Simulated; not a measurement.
# LiFeP: one candidate structure

Where does LiFeP go from the start given, structure listed in a database for this formula (Cmcm, No. 63)?

Program: an electronic-structure code. Level of theory: DFT PBEsol, scalar-relativistic, plane waves, PAW. These are calculated values, not measurements.

### Step 1. The starting structure

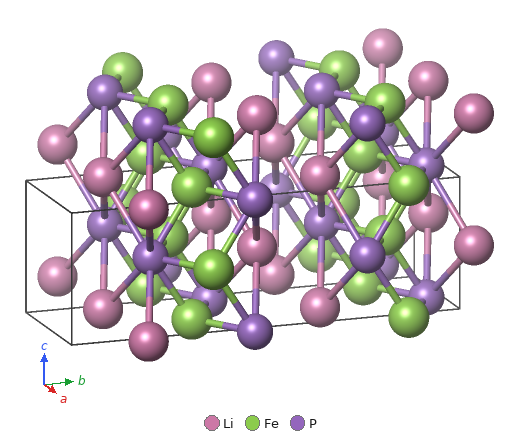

Start, viewed slightly off an axis; lithium pink, iron green, phosphorus purple. 2×1×2 cells are drawn. The cell drawn here is the conventional one.

Coordinates:

```
Li Fe P
1.0
     1.84307   -5.67442    0.00000
     1.84307    5.67442    0.00000
     0.00000    0.00000    3.75364
Li Fe P
2 2 2
Direct
  0.08123 0.91877 0.75000
  0.91877 0.08123 0.25000
  0.75125 0.24875 0.75000
  0.24875 0.75125 0.25000
  0.35515 0.64485 0.75000
  0.64485 0.35515 0.25000
```

### Step 2. A first look at the start

Input file input.yaml:

```yaml
crystal:
  lattice:
    - [1.843068, -5.674419, 0.0]
    - [1.843068, 5.674419, 0.0]
    - [0.0, 0.0, 3.753639]
  atoms:
    - { symbol: Li, position: [0.081227, 0.918773, 0.75] }
    - { symbol: Li, position: [0.918773, 0.081227, 0.25] }
    - { symbol: Fe, position: [0.751248, 0.248752, 0.75], spin: 4.0 }
    - { symbol: Fe, position: [0.248752, 0.751248, 0.25], spin: 4.0 }
    - { symbol: P, position: [0.355149, 0.644851, 0.75] }
    - { symbol: P, position: [0.644851, 0.355149, 0.25] }
basis:
  ecutwfc: 420
kpoints:
  mp_grid: { grid: [6, 6, 6] }
hamiltonian:
  xc: pbesol
scf:
  occupations: { method: gaussian, width: 0.1 }
  lower_state_search: "off"
output:
  forces: true
  stress: true
  eigenvalues: true
  populations: true
magnetization:
  spin_polarized: true
```

Started as:

```bash
$ dft run input.yaml --threads 1 --pin off --max-ram 2560MiB --backend cpu --events-out ev --progress --plain --runs-dir out
```

What it wrote, cut to the lines that bear on the results:

```text
[...]
SCF converged after 18 iterations
Magnetization: -0.0000 μB (24.0000 up, 24.0000 down)
Absolute magnetization: 0.0000 μB (∫|ρ↑−ρ↓|, with the PAW one-centre terms)
Spin contamination: 0.0000 ħ² per cell (⟨S²⟩ above its minimum at these occupations)
Per-site moments (μB) at R_I (Å): [(-1.7737281108540523e-7, 1.0852395114485163), (-1.7737281097919574e-7, 1.0852395114485163), (-1.5590498927101678e-6, 0.9025465708342556), (-1.5590498926914336e-6, 0.9025465708342556), (9.196081976033896e-7, 0.9025465708342556), (9.196081975790755e-7, [...]
Free energy (F): -10787.528667 eV
[...]
E sigma→0 (E₀):  -10787.521120 eV
Entropy (-TS):   -0.015093 eV (-2.516 meV/atom)
[...]
  atom   4  Fe     0.00000000     0.03299373     0.00000000
  atom   5  P      0.00000000     0.42374159     0.00000000
  atom   6  P      0.00000000    -0.42374159     0.00000000
[...]
--- Stress (GPa, compression-positive) ---
       -4.539203       0.000000       0.000000
        0.000000      -2.841323       0.000000
        0.000000       0.000000      -4.792208
  P = ⅓ Tr σ = -4.0576 GPa (-40.576 kbar)
--- Band table (eV; the first three rows and the last of 104) ---
[...]
--- Löwdin populations: 6 sites ---
  site symbol       q [e]    m [muB]
     0     Li      2.4254    -0.0000
     1     Li      2.4254    -0.0000
     2     Fe     15.8340    -0.0000
     3     Fe     15.8340    -0.0000
     4      P      5.3583     0.0000
     5      P      5.3583     0.0000
  spilling = 0.015927 (of n_electrons = 48.000000)
```

Wall time 32 s (1 thread of Arm Neoverse V1, shared host); peak memory 0.48 GiB.

Site by site:

```tsv
atom	Löwdin electrons
Li1	2.43
Li2	2.43
Fe3	15.83
Fe4	15.83
P5	5.36
P6	5.36
```

The Löwdin counts miss 0.76 of the 48 electrons, which the atomic orbitals do not span, so they are no charges.

From the probe: pressure -4.1 GPa, largest force 0.42 eV/Å, gap on this mesh none (metal). Stress or forces are large, so a loose relaxation on a coarse mesh comes first.

(Continued in part 2 of 4.)
